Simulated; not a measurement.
A point defect in GaAs. A set of calculations on one system.

Supercell: a = 11.99 Å, b = 11.99 Å, c = 11.99 Å, α = 60.00°, β = 60.00°, γ = 60.00°.

The calculation used DFT PBE, scalar-relativistic, plane waves, PAW.

Core electrons are frozen (PAW), so the maps are meaningful between the atoms, not at the nuclei.

### 1. The defect

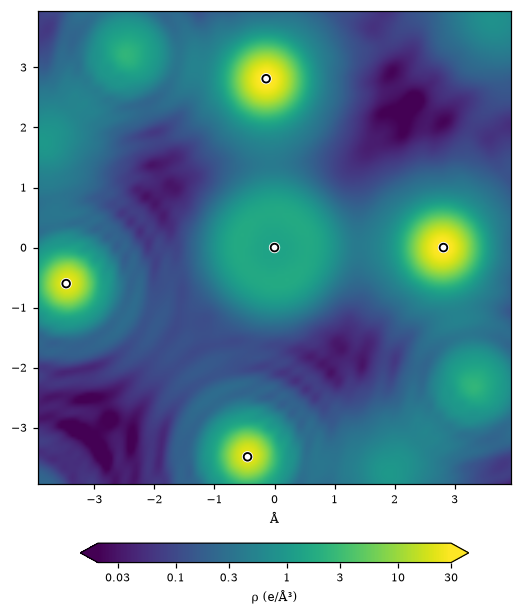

A point defect in GaAs, in a 54-site supercell (relaxed): valence pseudo-density, on a plane through the defect site (centre) and two of its neighbours; periodic copies of the defect may show near the edges. Circles mark nuclei.

Host space group F-43m; k mesh 1×1×1 (Γ alone, too coarse to place levels well against the band edges), Gaussian smearing of 0.05 eV; spin-polarised. The defect started at one place with small seeded moments; other sites and spin states weren't tried.

Q: Which defect is it: interstitial Li, La on a gallium site or a gallium vacancy?

A: La on a gallium site: the site holds an atom whose density differs from that of its host twins. Counted by group, the number of valence electrons is unchanged (the map also holds the semicore shells that the PAW files keep).

### 2. States near the Fermi level

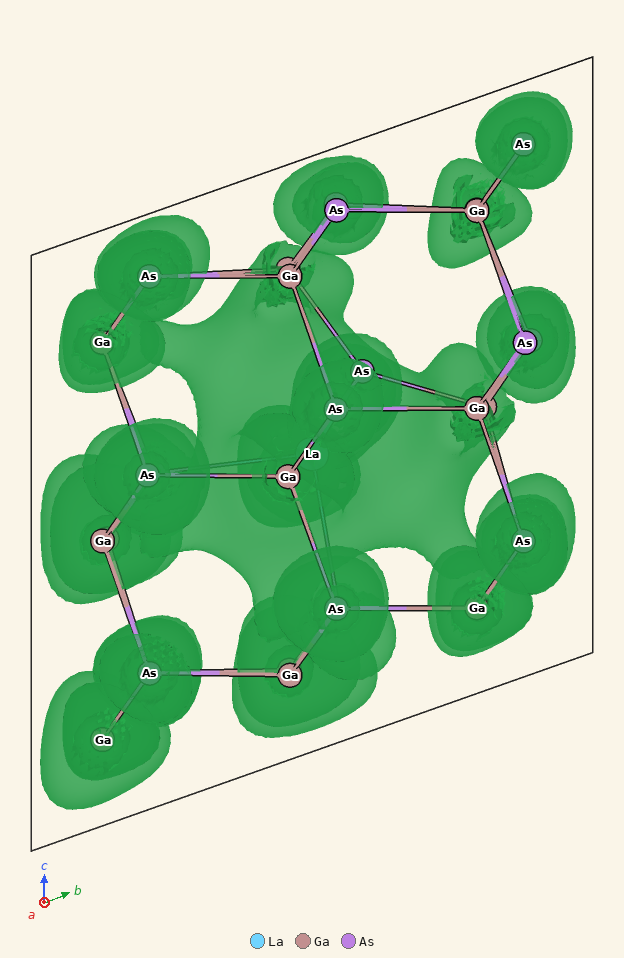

La on a gallium site in GaAs (54-site supercell, relaxed). Density of the Kohn–Sham states between +0.21 and +0.27 eV from the Fermi level (set midway between the highest filled and lowest empty level), scaled to one electron: green surface at 0.002 1/Å³, in the supercell (defect at the centre) seen along the a axis.

Q: Describe this state.

A: The summed density of these states is partly localised: about 25 % of it stands above the even share that like atoms far from the site hold, and about 20 % lies on the five atoms within 3.0 Å of the site, out of 54. Shares are sums over atomic cells sized by the Bader volumes. Projected on a minimal set of atomic orbitals, a measure other than the cells, its character is Ga 4s (45 %), As 4s (30 %) and La 5d (10 %). The window holds 2 spin-orbitals, empty. The perfect supercell's gap on this k mesh is 0.5 eV (semilocal functionals narrow gaps, and a coarse mesh can miss the band edges).

### 3. Another window

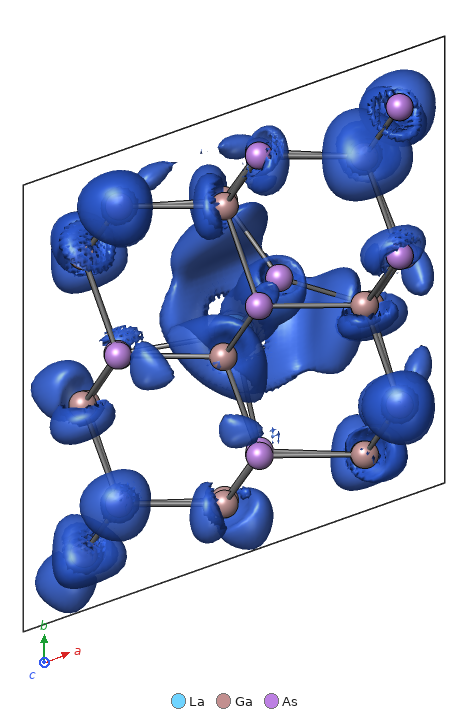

La on a gallium site in GaAs (54-site supercell, relaxed). Density of the Kohn–Sham states between +0.63 and +0.69 eV from the Fermi level (set midway between the highest filled and lowest empty level), scaled to one electron: blue surface at 0.003 1/Å³, in the supercell (defect at the centre) seen along the c axis.

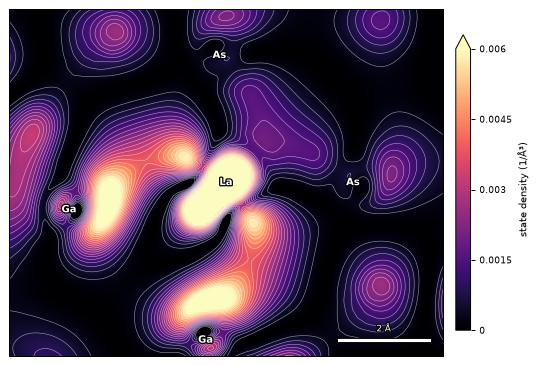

The same field as a map on a plane through the defect site (centre) and two of its neighbours; periodic copies of the defect may show near the edges.

Q: Describe this state.

A: The summed density of these states is spread over much of the cell: about 15 % lies on the five atoms within 3.0 Å of the site, out of 54. Shares are sums over atomic cells sized by the Bader volumes. Projected on a minimal set of atomic orbitals, a measure other than the cells, its character is Ga 4s (35 %), Ga 4p (25 %) and As 4s (20 %). The window holds 2 spin-orbitals, empty. The perfect supercell's gap on this k mesh is 0.5 eV (semilocal functionals narrow gaps, and a coarse mesh can miss the band edges).

### 4. Changing the charge

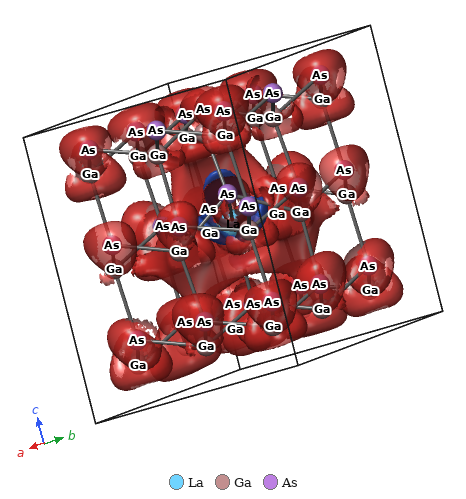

La on a gallium site in GaAs (54-site supercell, charge −1 at the neutral defect's positions). Change of density from the neutral defect, for each electron added, positive where density is gained: red surfaces at +0.002 and blue ones at −0.002 1/Å³, in the supercell (defect at the centre) seen slightly off an axis (the regions close to the nuclei are left out). Cores are masked to 1.0 Å (La), 0.8 Å (Ga) and 0.8 Å (As).

Host space group F-43m; k mesh 1×1×1 (Γ alone, too coarse to place levels well against the band edges), Gaussian smearing of 0.05 eV; spin-polarised; the charge is compensated by a uniform background, with no correction for the cell's size. The La atom has relaxed 0.8 Å away from where it was put; distances are from its end position. The defect started at one place with small seeded moments; other sites and spin states weren't tried.

Q: Does the defect hold the charge?

A: The map is the change of the whole density, so it holds the host's screening as well as the carrier: under 10 % of it stands above the even share that like atoms far from the site hold, and about 15 % lies on the five atoms within 3.0 Å of the site, out of 54.
Shares are sums over atomic cells sized by the Bader volumes.
Neither charge state keeps a moment in this calculation; in the one with an odd electron count both spins share partly filled bands, which isn't shown to be the ground state.
The charged cell has no gap at its Fermi level and the moment changes by less than the charge: the charge is exchanged largely with partly filled bands or levels, so in this small cell it isn't a clean charge state of the defect, whatever the isolated defect does.

Run times: 5 timed runs behind this (inputs of 54 atoms) took 15 s to 7.4 min of wall time each (median 3.9 min), on 8 threads of Arm Neoverse N1. Launch command: `dft run input.yaml --threads 8 --pin off --max-ram 16384MiB --backend cpu --events-out ev --progress --plain --runs-dir out`. The machines were shared with other jobs. The program was a development build.
